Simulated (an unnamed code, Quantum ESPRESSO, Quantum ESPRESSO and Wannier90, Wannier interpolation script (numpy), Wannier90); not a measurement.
# Berry curvature and Hall response of FeCo

Aim: the intrinsic anomalous Hall and Nernst conductivities of FeCo, and how far they are converged.

Main program and level: Quantum ESPRESSO and Wannier90; PBE, plane waves, spinors with spin–orbit coupling; Wannier interpolation.

### 1. The structure

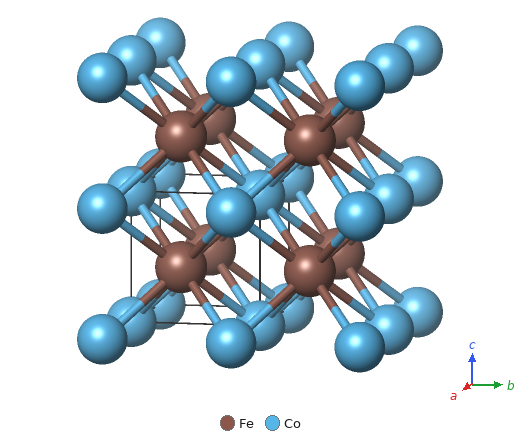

The cell as given, slightly off an axis (iron brown, cobalt blue). 2×2×2 cells are drawn. Some periodic images of atoms are drawn too.

The cell is taken from the Crystallography Open Database. 

### 2. The state with spin–orbit coupling

Anomalous and spin Hall currents need spin–orbit coupling here, so the states are spinors from the start. The run fixes the density and the energy scale for the windows of the Wannier step. With the coupling on, the direction of the moments lowers the symmetry and decides which components may be finite.

Starting order: parallel moments, majority spin along (0.00, 0.00, 1.00).

The input, scf.in:

```
&control
  calculation = 'scf', prefix = 'w', outdir = './tmp', pseudo_dir = './pseudo'
/
&system
  ibrav = 0, nat = 2, ntyp = 2
  ecutwfc = 82
  occupations = 'smearing', smearing = 'fd', degauss = 0.003675
  nbnd = 55
  noncolin = .true., lspinorb = .true.
  starting_magnetization(1) = 0.262, angle1(1) = 0.0000, angle2(1) = 0.0000
  starting_magnetization(2) = 0.176, angle1(2) = 0.0000, angle2(2) = 0.0000
/
&electrons
  conv_thr = 1e-09, mixing_beta = 0.4, mixing_mode = 'plain', electron_maxstep = 100
/
CELL_PARAMETERS angstrom
 2.85700000 0.00000000 0.00000000
 0.00000000 2.85700000 0.00000000
 0.00000000 0.00000000 2.85700000
ATOMIC_SPECIES
 Fe 1.0 Fe.upf
 Co 1.0 Co.upf
ATOMIC_POSITIONS crystal
 Fe 0.50000000 0.50000000 0.50000000
 Co 0.00000000 0.00000000 0.00000000
K_POINTS automatic
 7 7 7 0 0 0
```

Launch:

```sh
> OMP_NUM_THREADS=1 mpirun -n 2 pw.x -nk 2 -in scf.in > scf.out
```

The program printed:

```text
[excerpt: banner, timings and solver notes left out]
Program PWSCF v.7.5 starts
     bravais-lattice index     =            0
     lattice parameter (alat)  =       5.3989  a.u.
     unit-cell volume          =     157.3719 (a.u.)^3
     number of atoms/cell      =            2
     number of atomic types    =            2
     number of electrons       =        33.00
     number of Kohn-Sham states=           55
     kinetic-energy cutoff     =      82.0000  Ry
     charge density cutoff     =     328.0000  Ry
     scf convergence threshold =      1.0E-09
     mixing beta               =       0.4000
     number of iterations used =            8  plain     mixing
     Exchange-correlation= PBE
                           (   1   4   3   4   0   0   0)
     Noncollinear calculation with spin-orbit
     celldm(1)=   5.398948  celldm(2)=   0.000000  celldm(3)=   0.000000
     celldm(4)=   0.000000  celldm(5)=   0.000000  celldm(6)=   0.000000
     crystal axes: (cart. coord. in units of alat)
               a(1) = (   1.000000   0.000000   0.000000 )
               a(2) = (   0.000000   1.000000   0.000000 )
               a(3) = (   0.000000   0.000000   1.000000 )
     reciprocal axes: (cart. coord. in units 2 pi/alat)
               b(1) = (  1.000000  0.000000  0.000000 )
               b(2) = (  0.000000  1.000000  0.000000 )
               b(3) = (  0.000000  0.000000  1.000000 )
     PseudoPot. # 1 for Fe read from file:
     ./pseudo/Fe.upf
     Pseudo is Norm-conserving + core correction, Zval = 16.0
     Generated using ONCVPSP code by D. R. Hamann
     PseudoPot. # 2 for Co read from file:
     ./pseudo/Co.upf
     Pseudo is Norm-conserving + core correction, Zval = 17.0
     Generated using ONCVPSP code by D. R. Hamann
     atomic species   valence    mass     pseudopotential
     Fe               16.00     1.00000     Fe( 1.00)
     Co               17.00     1.00000     Co( 1.00)
     16 Sym. Ops., with inversion, found
   Cartesian axes
     site n.     atom                  positions (alat units)
         1        Fe     tau(   1) = (   0.5000000   0.5000000   0.5000000  )
         2        Co     tau(   2) = (   0.0000000   0.0000000   0.0000000  )
     number of k points=    40  Fermi-Dirac smearing, width (Ry)=  0.0037
                       cart. coord. in units 2pi/alat
        k(    1) = (   0.0000000   0.0000000   0.0000000), wk =   0.0029155
        k(    2) = (   0.0000000   0.0000000   0.1428571), wk =   0.0058309
[... cut ...]
    16.0789  16.1288  16.2629  16.3429  16.4087  16.8740  17.1391  17.1816
    18.9141  19.0026  19.1176  19.2854  19.9095  20.0966  20.8182  21.5041
    24.4514  25.7141  25.8154  26.8496  32.0556  32.5004  33.7820  34.0702
    34.9750  35.3988  36.4261  36.8605  42.4117  42.7197  43.1647
          k = 0.2857 0.4286 0.2857 (  1973 PWs)   bands (ev):
   -77.9399 -76.0258 -70.6038 -67.4573 -42.1660 -41.7013 -40.6793 -39.4698
   -39.0025 -38.6548 -37.4102 -36.9362 -36.2572 -33.8174 -33.3393 -32.9713
    13.5764  13.9006  14.1513  14.3656  14.5750  14.6037  14.8836  15.3288
    15.9305  16.1427  16.1788  16.2705  16.3525  16.4397  16.5349  16.6350
    18.9550  19.0919  19.3051  19.3446  19.7758  21.2305  21.3762  22.8330
    26.3353  27.2984  27.4915  28.2159  28.9665  29.6931  29.7588  30.3469
    34.0742  34.5261  36.3181  36.7942  44.2656  44.3739  46.0852
          k = 0.4286 0.4286 0.2857 (  1968 PWs)   bands (ev):
   -77.9389 -76.0248 -70.6023 -67.4555 -42.1706 -41.7009 -40.6852 -39.4739
   -39.0012 -38.6613 -37.4178 -36.9363 -36.2660 -33.8259 -33.3387 -32.9816
    13.5777  13.8800  14.1349  14.1984  15.0634  15.0931  15.1114  15.3119
    15.9030  15.9301  16.3349  16.3746  16.4051  16.4751  16.4948  16.5839
    19.0054  19.0366  19.5837  19.8927  20.7860  22.2024  22.3151  23.3921
    24.7683  25.9381  26.3586  27.2919  28.5777  29.2269  30.5602  31.1312
    31.3659  31.8681  33.3562  33.9003  46.5771  46.6354  47.6814
     the Fermi energy is    18.4146 ev
!    total energy              =    -556.69030473 Ry
     estimated scf accuracy    <          7.2E-10 Ry
     smearing contrib. (-TS)   =      -0.00072977 Ry
     internal energy E=F+TS    =    -556.68957495 Ry
     The total energy is F=E-TS. E is the sum of the following terms:
     one-electron contribution =    -238.00820892 Ry
     hartree contribution      =     140.18184734 Ry
     xc contribution           =     -91.64714393 Ry
     ewald contribution        =    -367.21606944 Ry
     total magnetization       =     0.00     0.00     4.55 Bohr mag/cell
     absolute magnetization    =     4.89 Bohr mag/cell
     convergence has been achieved in  12 iterations
     XML data file, charge density, pseudopotentials, collected wavefunctions
     Called by init_run:
     Called by electrons:
     Called by c_bands:
     Called by *egterg:
     Called by h_psi:
                                        0.00s GPU  (     835 calls)
     General routines
     Parallel routines
=------------------------------------------------------------------------------=
   JOB DONE.
=------------------------------------------------------------------------------=
=------------------------------------------------------------------------------=
   JOB DONE.
=------------------------------------------------------------------------------=
```

Run time: 61 s. Hardware: 2 MPI ranks of Arm Neoverse V1, shared host; 2 min of CPU time.

Numbers from this step:

```
Fermi energy           : 18.41 eV
magnetization          : 0, 0, 4.55 μB
absolute magnetization : 4.89 μB
```

Spin moment in the sphere by atom:

```
atom  x (μB)  y (μB)  z (μB)  size
 Fe1    0.00    0.00    2.87  2.87
 Co2    0.00    0.00    1.82  1.82
```

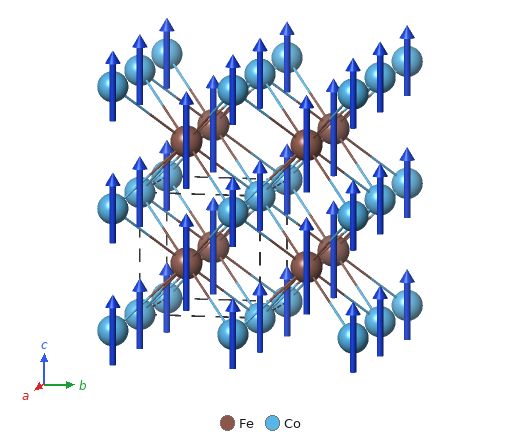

Spin moment in the sphere as arrows, the longest 2.87 μB. 2×2×2 cells are drawn. Some periodic images of atoms are drawn too.

The run ends ferromagnetic, in the typed pattern.

### 3. Reference path

A path that lies mostly off the mesh serves as the test of the interpolation.

The input, bands.in:

```
&control
  calculation = 'bands', prefix = 'w', outdir = './tmp', pseudo_dir = './pseudo', verbosity = 'low'
/
&system
  ibrav = 0, nat = 2, ntyp = 2
  ecutwfc = 82
  occupations = 'smearing', smearing = 'fd', degauss = 0.003675
  nbnd = 55
  noncolin = .true., lspinorb = .true.
  starting_magnetization(1) = 0.262, angle1(1) = 0.0000, angle2(1) = 0.0000
  starting_magnetization(2) = 0.176, angle1(2) = 0.0000, angle2(2) = 0.0000
/
&electrons
  conv_thr = 1e-09, mixing_beta = 0.4, mixing_mode = 'plain', electron_maxstep = 100, diago_full_acc = .true.
/
CELL_PARAMETERS angstrom
 2.85700000 0.00000000 0.00000000
 0.00000000 2.85700000 0.00000000
 0.00000000 0.00000000 2.85700000
ATOMIC_SPECIES
 Fe 1.0 Fe.upf
 Co 1.0 Co.upf
ATOMIC_POSITIONS crystal
 Fe 0.50000000 0.50000000 0.50000000
 Co 0.00000000 0.00000000 0.00000000
K_POINTS crystal_b
6
 0.00000000 0.00000000 0.00000000 10
 0.00000000 0.50000000 0.00000000 10
 0.50000000 0.50000000 0.00000000 10
 0.00000000 0.00000000 0.00000000 10
 0.50000000 0.50000000 0.50000000 10
 0.00000000 0.50000000 0.00000000 10
```

Launch:

```sh
> OMP_NUM_THREADS=1 mpirun -n 2 pw.x -nk 2 -in bands.in > bands.out
```

The program printed:

```text
[excerpt: banner, timings and solver notes left out]
[banner, memory and clock lines left out]
     bravais-lattice index     =            0
     lattice parameter (alat)  =       5.3989  a.u.
     unit-cell volume          =     157.3719 (a.u.)^3
     number of atoms/cell      =            2
     number of atomic types    =            2
     number of electrons       =        33.00
     number of Kohn-Sham states=           55
     kinetic-energy cutoff     =      82.0000  Ry
     charge density cutoff     =     328.0000  Ry
     Exchange-correlation= PBE
[...]
-77.9434 -76.0295 -70.6089 -67.4631 -42.1579 -41.6838 -40.6699 -39.4584
   -38.9799 -38.6446 -37.4024 -36.9080 -36.2467 -33.8070 -33.3043 -32.9586
    12.9861  13.0792  13.4835  13.6361  14.4567  14.6425  15.4060  15.4085
    15.7499  15.7531  16.0910  16.3602  16.7478  17.2499  17.2754  17.2982
    17.4121  17.5507  18.0385  18.1466  18.1503  19.1318  19.5475  20.5079
    34.0369  34.0373  34.1877  34.1884  34.6023  34.6242  34.6247  34.7798
    34.7826  34.9489  34.9533  35.7499  36.7392  37.1088  37.2145
     XML data file, pseudopotentials, collected wavefunctions
                                        0.00s GPU  (     964 calls)
                                        0.00s GPU  (     964 calls)
```

Run time: 45 s. Hardware: 2 MPI ranks; 90 s of CPU time.

### 4. Non-self-consistent run

This interface needs every point of a uniform mesh, without symmetry, and many empty states for the outer window.

The input, nscf.in:

```
&control
  calculation = 'nscf', prefix = 'w', outdir = './tmp', pseudo_dir = './pseudo', verbosity = 'low'
/
&system
  ibrav = 0, nat = 2, ntyp = 2
  ecutwfc = 82
  occupations = 'smearing', smearing = 'fd', degauss = 0.003675
  nbnd = 90
  noncolin = .true., lspinorb = .true.
  starting_magnetization(1) = 0.262, angle1(1) = 0.0000, angle2(1) = 0.0000
  starting_magnetization(2) = 0.176, angle1(2) = 0.0000, angle2(2) = 0.0000
  nosym = .true., noinv = .true.
/
&electrons
  conv_thr = 1e-09, mixing_beta = 0.4, mixing_mode = 'plain', electron_maxstep = 100, diago_full_acc = .true.
/
CELL_PARAMETERS angstrom
 2.85700000 0.00000000 0.00000000
 0.00000000 2.85700000 0.00000000
 0.00000000 0.00000000 2.85700000
ATOMIC_SPECIES
 Fe 1.0 Fe.upf
 Co 1.0 Co.upf
ATOMIC_POSITIONS crystal
 Fe 0.50000000 0.50000000 0.50000000
 Co 0.00000000 0.00000000 0.00000000
K_POINTS crystal
125
 0.0000000000 0.0000000000 0.0000000000 0.00800000
 0.0000000000 0.0000000000 0.2000000000 0.00800000
 0.0000000000 0.0000000000 0.4000000000 0.00800000
 ... (the rest of the uniform mesh)
```

Launch:

```sh
> OMP_NUM_THREADS=1 mpirun -n 2 pw.x -nk 2 -in nscf.in > nscf.out
```

The program printed:

```text
[excerpt: banner, timings and solver notes left out]
[banner, memory and clock lines left out]
     bravais-lattice index     =            0
     lattice parameter (alat)  =       5.3989  a.u.
     unit-cell volume          =     157.3719 (a.u.)^3
     number of atoms/cell      =            2
     number of atomic types    =            2
     number of electrons       =        33.00
     number of Kohn-Sham states=           90
     kinetic-energy cutoff     =      82.0000  Ry
     charge density cutoff     =     328.0000  Ry
[...]
new r_m :   0.3572 (alat units)  1.9287 (a.u.) for type    2
     The potential is recalculated from file :
     ./tmp/w.save/charge-density
     Starting wfcs are   40 randomized atomic wfcs +   50 random wfcs
     Band Structure Calculation
     End of band structure calculation
     Number of k-points >= 100: set verbosity='high' to print the bands.
     the Fermi energy is    18.4036 ev
     (compare with:    18.4146 eV, computed in scf)
     XML data file, pseudopotentials, collected wavefunctions
                                        0.00s GPU  (    2308 calls)
                                        0.00s GPU  (    2308 calls)
```

Run time: 3.9 min. Hardware: 2 MPI ranks; 7.8 min of CPU time.

### 5. Overlaps, projections and spin matrices

Overlaps between neighbouring points give spreads and the position operator; the spin matrices serve the spin current.

The input, pw2wan.in:

```
&inputpp
  outdir = './tmp', prefix = 'w', seedname = 'w'
  write_mmn = .true., write_amn = .true., write_spn = .true., spn_formatted = .true.
/
```

Launch:

```sh
> OMP_NUM_THREADS=1 mpirun -n 2 pw2wannier90.x -in pw2wan.in > pw2wannier90.out
```

The program printed:

```text
[excerpt: banner, timings and solver notes left out]
[banner, memory and clock lines left out]
     Reading nscf_save data
     ./tmp/w.save/
     IMPORTANT: XC functional enforced from input :
     Exchange-correlation= PBE
                           (   1   4   3   4   0   0   0)
     Any further DFT definition will be discarded
     Please, verify this is what you really want
     Reading collected, re-writing distributed wavefunctions
      Spin CASE ( non-collinear )
  Wannier mode is: standalone
  -----------------
  *** Reading nnkp
  -----------------
[...]
0.500000    0.500000    0.500000  1  1  1    1.000000
[... cut ...]
  *** Compute  A projections
  Number of local k points =      125
  AMN calculated
  ---------------
  *** Compute  M
  ---------------
  Number of local k points =      125
  MMN calculated
  ------------------
  *** Compute  Spin
  ------------------
  Number of local k points =      125
  SPIN calculated
  *** Orbital terms are not computed
  *** SHC terms are not computed
  ----------------
  *** Write bands
  ----------------
  *** Plot info is not printed
  *** Parity info is not printed
  ------------
  *** Stop pp
  ------------
     Internal routines:
     Internal routines:
```

It took 63 s on 2 MPI ranks; 2.1 min of CPU time.

### 6. Wannier90

The subspace is chosen for smoothness across the zone with the frozen states kept; with no localisation steps the functions are the projections of the trial orbitals on that subspace.

The input, w.win:

```
num_wann = 36
num_bands = 74
exclude_bands = 1-16
dis_win_max = 68.38
dis_froz_max = 21.41
dis_num_iter = 40
dis_conv_tol = 1e-7
dis_mix_ratio = 0.8
num_iter = 0
conv_tol = 1e-6
conv_window = 4
num_print_cycles = 50
guiding_centres = true
spinors = true
spn_formatted = true
write_u_matrices = true
begin projections
f=0.500000,0.500000,0.500000:s;p;d
f=0.000000,0.000000,0.000000:s;p;d
end projections
begin unit_cell_cart
ang
 2.85700000 0.00000000 0.00000000
 0.00000000 2.85700000 0.00000000
 0.00000000 0.00000000 2.85700000
end unit_cell_cart
begin atoms_frac
Fe 0.50000000 0.50000000 0.50000000
Co 0.00000000 0.00000000 0.00000000
end atoms_frac
mp_grid = 5 5 5
begin kpoints
 0.0000000000 0.0000000000 0.0000000000
 0.0000000000 0.0000000000 0.2000000000
 0.0000000000 0.0000000000 0.4000000000
 ... (the rest of the uniform mesh)
end kpoints
```

Launch:

```sh
> OMP_NUM_THREADS=1 mpirun -n 2 wannier90.x w > wannier90.out
```

The program printed:

```text
[excerpt: banners, tables of k-points and intermediate centres left out]
                                    SYSTEM
                                    ------
                              Lattice Vectors (Ang)
                    a_1     2.857000   0.000000   0.000000
                    a_2     0.000000   2.857000   0.000000
                    a_3     0.000000   0.000000   2.857000
                   Unit Cell Volume:      23.32012  (Ang^3)
                        Reciprocal-Space Vectors (Ang^-1)
                    b_1     2.199225   0.000000   0.000000
                    b_2     0.000000   2.199225   0.000000
                    b_3     0.000000   0.000000   2.199225
 *----------------------------------------------------------------------------*
 |   Site       Fractional Coordinate          Cartesian Coordinate (Ang)     |
 +----------------------------------------------------------------------------+
 | fe   1   0.50000   0.50000   0.50000   |    1.42850   1.42850   1.42850    |
 | co   1   0.00000   0.00000   0.00000   |    0.00000   0.00000   0.00000    |
 *----------------------------------------------------------------------------*
                                ------------
                                K-POINT GRID
[... cut ...]
  WF centre and spread   18  (  1.428500,  1.428500,  1.428500 )     0.55571911
  WF centre and spread   19  (  0.000000,  0.000000, -0.000000 )     1.60444886
  WF centre and spread   20  (  0.000000, -0.000000, -0.000000 )     1.61904451
  WF centre and spread   21  ( -0.000000,  0.000000, -0.000000 )     1.54268328
  WF centre and spread   22  (  0.000000, -0.000000,  0.000000 )     1.56434225
  WF centre and spread   23  ( -0.000000, -0.000000,  0.000000 )     1.54264445
  WF centre and spread   24  ( -0.000000, -0.000000, -0.000000 )     1.56438723
  WF centre and spread   25  (  0.000000, -0.000000,  0.000000 )     1.54264445
  WF centre and spread   26  (  0.000000, -0.000000, -0.000000 )     1.56438723
  WF centre and spread   27  ( -0.000000,  0.000000, -0.000000 )     0.48506369
  WF centre and spread   28  ( -0.000000, -0.000000, -0.000000 )     0.52588146
  WF centre and spread   29  (  0.000000,  0.000000, -0.000000 )     0.50365065
  WF centre and spread   30  (  0.000000, -0.000000, -0.000000 )     0.52269508
  WF centre and spread   31  (  0.000000,  0.000000,  0.000000 )     0.50365065
  WF centre and spread   32  ( -0.000000,  0.000000,  0.000000 )     0.52269508
  WF centre and spread   33  ( -0.000000,  0.000000,  0.000000 )     0.48507230
  WF centre and spread   34  ( -0.000000, -0.000000,  0.000000 )     0.52587858
  WF centre and spread   35  ( -0.000000,  0.000000,  0.000000 )     0.50365595
  WF centre and spread   36  ( -0.000000, -0.000000,  0.000000 )     0.52269957
  Sum of centres and spreads ( 25.713000, 25.713000, 25.713000 )    36.02815829
         Spreads (Ang^2)       Omega I      =    19.668195893
        ================       Omega D      =     0.000002205
                               Omega OD     =    16.359960195
    Final Spread (Ang^2)       Omega Total  =    36.028158293
 Writing checkpoint file w.chk... done
 *---------------------------------------------------------------------------*
 |                               PLOTTING                                    |
 *---------------------------------------------------------------------------*
 *===========================================================================*
 *===========================================================================*
 All done: wannier90 exiting
```

Wannier90's subspace iteration was stopped at its cap, which is common practice; the check of the interpolation is the first test of the model.

Read from the output:

```
gauge-invariant spread : 19.67 Å²
diagonal spread        : 2.21e-6 Å²
off-diagonal spread    : 16.36 Å²
total spread           : 36.03 Å²
```

(Continued in part 2 of 3.)

[Logs and program files are shortened in this print: banners, set-up blocks, solver, clock and traceback lines can be left out without a mark of their own.]

[Logs are printed without paths, hosts, clocks, repeated set-up lines and the standing remarks that a program may print on its own settings, such as how far it seeks lower states.]

[Hosts, paths, dates, database ids (printed as entryN), source tags and the programs' standing remarks are cut or masked in the printed files.]

[Where a cell is said to come from a database of computed structures, the database is the Materials Project.]

[Lattice constants of own cells that a recipe calls measured were typed without a cited source.]
